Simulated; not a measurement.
## Energy of TiFe along an even scaling of the cell

System: TiFe (Pm-3m, 2 atoms in the cell).
Method: Kohn-Sham DFT of a periodic cell, PBEsol, all-electron LAPW, scalar-relativistic, spin-polarised.

The 7 runs differ only in the geometry, by an even scaling of the cell at fixed fractional positions. The structure derives from an entry of the Crystallography Open Database.

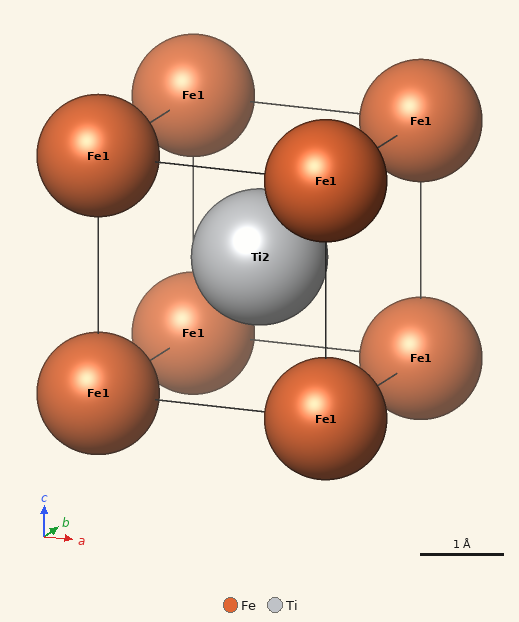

Figure 1. The structure of run 4 (spheres-only view of the cell of the calculation, seen slightly off an axis; atoms are numbered from 1 in the order of the input).

**Input of run 4**
```yaml
crystal:
  lattice:
    - [2.976, 0.0, 0.0]
    - [0.0, 2.976, 0.0]
    - [0.0, 0.0, 2.976]
  atoms:
    - { symbol: Fe, position: [0.0, 0.0, 0.0], spin: 3.0 }
    - { symbol: Ti, position: [0.5, 0.5, 0.5], spin: 1.0 }
kpoints:
  mp_grid: { grid: [9, 9, 9] }
scf:
  occupations: { method: fermi_dirac, width: 0.05 }
hamiltonian:
  xc: pbesol
  pseudopotentials: { kind: all_electron, lapw: { basis_error: 0.0005 } }
magnetization:
  spin_polarized: true
output:
  forces: true
  stress: true
  eigenvalues: true
```

Command:
```bash
dft run input.yaml --threads 2 --pin off --max-ram 6144MiB --backend cpu --events-out ev --progress --plain --runs-dir out
```

Run 2 differs from it as follows:
```diff
-    - [2.976, 0.0, 0.0]
-    - [0.0, 2.976, 0.0]
-    - [0.0, 0.0, 2.976]
+    - [2.9357788533, 0.0, 0.0]
+    - [0.0, 2.9357788533, 0.0]
+    - [0.0, 0.0, 2.9357788533]
```

**Results, with one run withheld**

| run | volume per atom (Å³) | free energy per atom, from the lowest run given (meV) | pressure (GPa) |
| --- | --- | --- | --- |
| 1 | 12.388 | 0.00 | 0.16 |
| 2 | 12.651 | ? | ? |
| 3 | 12.915 | 13.14 | −7.86 |
| 4 | 13.179 | 28.92 | −11.27 |
| 5 | 13.442 | 50.02 | −14.33 |
| 6 | 13.706 | 75.90 | −17.08 |
| 7 | 13.969 | 106.08 | −19.55 |

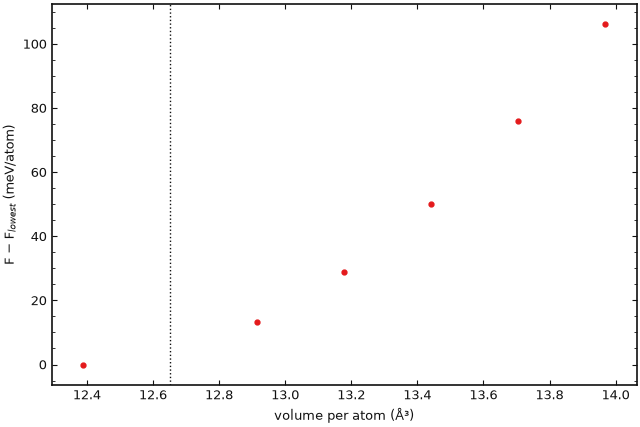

Figure 2. Free energy per atom of the runs given; the dotted line marks run 2.

Fit the runs given and predict run 2.

A cubic polynomial in V^(−2/3) (the Birch–Murnaghan form), fitted to the 6 runs given, misses them by at most 0.03 meV per atom. With x = V^(−2/3) − 0.17860 Å⁻², it reads F = 34.032 − 8411.2 x + 5.2008e+05 x² − 52738 x³ (meV per atom). At run 2 it gives 3.27 meV per atom, and the run itself gives 3.27. The slope of the fit gives a pressure −dF/dV of −4.06 GPa there, and the run prints −4.06 GPa. The fit has its minimum at 12.396 Å³ per atom, where V d²F/dV² gives 208 GPa: the bulk modulus at this level, since symmetry fixes the shape and the positions.

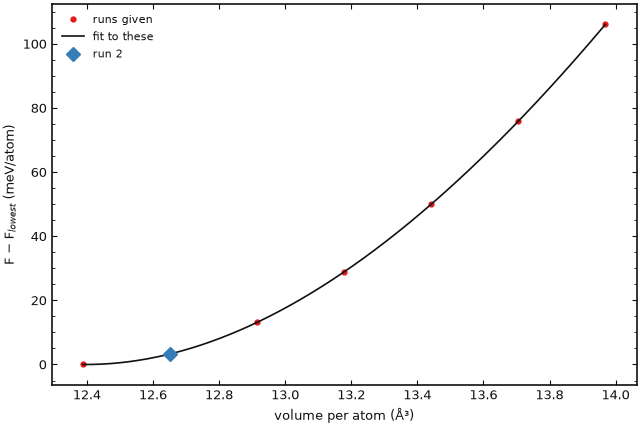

Figure 3. The fit and the withheld run.

**Output, shortened to warnings, some set-up lines, iterations and results (run 2)**
```
WARN: the starting moments were not kept: the SCF closed with an absolute magnetisation of 3.6e-6 μB, where they sum to 4 μB in size (2 sites). That is at most 0.1 of that sum. Measured as dr2_m measures the in/out step, that magnetisation stands 1.2e-12 eV from none, at or under the dr2_threshold of 1.0e-7 eV: it is no larger than a step whose dr2_m would equal this threshold. The system may …
Basis set: ecut = 310.7110978505041 eV, 305 PW (Γ), exchange–correlation at level 2
Symmetry: 48 space group operations
k-points: 35 of 729
Initial density: superposition of atomic densities (chi_scale 0.1, normalization cell)
[...]
SCF iter   1: F=—  HF=-57811.569499 eV  |F-HF|=—  |Δ(HF+E_count)|=         —  Δρ=9.25e-2 (↑8.73e-2 ↓9.25e-2)  dr2=5.80e-1  dr2_m=1.78e0  M=0.267 μB ∫|m|=0.778 μB  β_m=0.30  …
SCF iter   2: F=—  HF=-57811.211687 eV  |F-HF|=—  |Δ(HF+E_count)|=   3.58e-1  Δρ=6.68e-2 (↑6.26e-2 ↓6.68e-2)  dr2=2.53e-1  dr2_m=9.33e-1  M=0.198 μB ∫|m|=0.715 μB  β_m=0.65  …
SCF iter   3: F=—  HF=-57811.064253 eV  |F-HF|=—  |Δ(HF+E_count)|=   1.47e-1  Δρ=1.36e-2 (↑7.00e-3 ↓1.36e-2)  dr2=1.13e-1  dr2_m=9.26e-3  M=0.005 μB ∫|m|=0.331 μB  β_m=0.58  …
SCF iter   4: F=—  HF=-57810.988916 eV  |F-HF|=—  |Δ(HF+E_count)|=         —  Δρ=4.29e-3 (↑4.29e-3 ↓3.53e-3)  dr2=5.66e-4  dr2_m=3.33e-3  M=-0.004 μB ∫|m|=0.264 μB  β_m=0.79  …
SCF iter   5: F=—  HF=-57810.998002 eV  |F-HF|=—  |Δ(HF+E_count)|=   9.09e-3  Δρ=4.54e-3 (↑1.44e-3 ↓4.54e-3)  dr2=1.32e-2  dr2_m=7.44e-4  M=-0.004 μB ∫|m|=0.120 μB  β_m=0.76  …
SCF iter   6: F=—  HF=-57811.003113 eV  |F-HF|=—  |Δ(HF+E_count)|=   5.11e-3  Δρ=4.67e-3 (↑4.67e-3 ↓2.12e-3)  dr2=1.63e-2  dr2_m=4.87e-4  M=-0.004 μB ∫|m|=0.089 μB  β_m=0.57  …
SCF iter   7: F=—  HF=-57810.996834 eV  |F-HF|=—  |Δ(HF+E_count)|=   6.28e-3  Δρ=8.76e-4 (↑8.76e-4 ↓3.16e-4)  dr2=1.87e-4  dr2_m=7.38e-5  M=-0.002 μB ∫|m|=0.036 μB  β_m=0.76  …
SCF iter   8: F=—  HF=-57810.996579 eV  |F-HF|=—  |Δ(HF+E_count)|=   2.55e-4  Δρ=1.98e-4 (↑1.08e-4 ↓1.98e-4)  dr2=3.52e-6  dr2_m=5.28e-6  M=-0.000 μB ∫|m|=0.009 μB  β_m=0.78  …
SCF iter   9: F=—  HF=-57810.996585 eV  |F-HF|=—  |Δ(HF+E_count)|=   5.72e-6  Δρ=3.49e-5 (↑1.32e-5 ↓3.49e-5)  dr2=7.64e-7  dr2_m=4.86e-8  M=-0.000 μB ∫|m|=0.001 μB  β_m=0.86  …
SCF iter  10: F=—  HF=-57810.996586 eV  |F-HF|=—  |Δ(HF+E_count)|=   1.00e-6  Δρ=6.53e-6 (↑1.67e-6 ↓6.53e-6)  dr2=1.42e-8  dr2_m=3.19e-9  M=-0.000 μB ∫|m|=0.000 μB  β_m=0.91  …
SCF iter  11: F=—  HF=-57810.996586 eV  |F-HF|=—  |Δ(HF+E_count)|=   3.01e-8  Δρ=5.19e-7 (↑2.69e-7 ↓5.19e-7)  dr2=1.16e-10  dr2_m=2.29e-11  M=-0.000 μB ∫|m|=0.000 μB  …
SCF iter  12: F=—  HF=-57810.996586 eV  |F-HF|=—  |Δ(HF+E_count)|=  2.47e-10  Δρ=1.55e-7 (↑3.21e-8 ↓1.55e-7)  dr2=8.14e-12  dr2_m=1.78e-12  M=0.000 μB ∫|m|=0.000 μB  β_m=0.98 …
SCF iter  13: F=-57810.996586 eV  HF=-57810.996586 eV  |F-HF|=2.18e-11  |Δ(HF+E_count)|=  1.46e-11  Δρ=1.21e-7 (↑7.39e-8 ↓1.21e-7)  dr2=1.56e-11  dr2_m=1.32e-13  M=0.000 μB …
SCF 1 converged in 13 iterations: F = -57810.996586 eV  dr2 = 1.56e-11
WARN: the starting moments were not kept: the SCF closed with an absolute magnetisation of 3.6e-6 μB, where they sum to 4 μB in size (2 sites). That is at most 0.1 of that sum. Measured as dr2_m measures the in/out step, that magnetisation stands 1.2e-12 eV from none, at or under the dr2_threshold …
SCF converged after 13 iterations
Magnetization: 0.0000 μB (17.0000 up, 17.0000 down)
Absolute magnetization: 0.0000 μB (∫|ρ↑−ρ↓|)
Spin contamination: 0.0000 ħ² per cell (⟨S²⟩ above its minimum at these occupations)
Per-site moments (μB) at R_I (Å): [(-1.7547464867817553e-6, 1.2759526738106959), (1.3254886344071792e-6, 1.2665063551546603)]
Free energy (F): -57810.996586 eV
Harris-Foulkes:  -57810.996586 eV  (|F-HF|=2.18e-11)
Internal energy: -57810.991221 eV  (E = F + TS)
E sigma→0 (E₀):  -57810.993904 eV
Entropy (-TS):   -0.005365 eV (-2.682 meV/atom)
Fermi energy:    17.999389 eV
--- Per-component energies (eV) ---
  E_band       = -2842.580389
  E_kinetic    = 58502.339093
  E_xc         = -2612.252024
  E_electrostatic = -113701.078290  (all electrons and nuclei)
  E_smearing   = -0.005365  (= −TS)
  E_closure    = 0.000000  (closes the sum)
  E_atoms      = -57793.054442  (free atoms, spherical and without spin; not in F)
[...]
```

Warnings of the run: some starting moments were not kept.

Timing: 7 timed runs behind this (PBEsol single point; inputs of 2 atoms) took 10 to 13 s of wall time each (median 12 s), on 2 threads of AMD EPYC 7R13 (Zen 3). The hosts were shared, and the program was a development build.
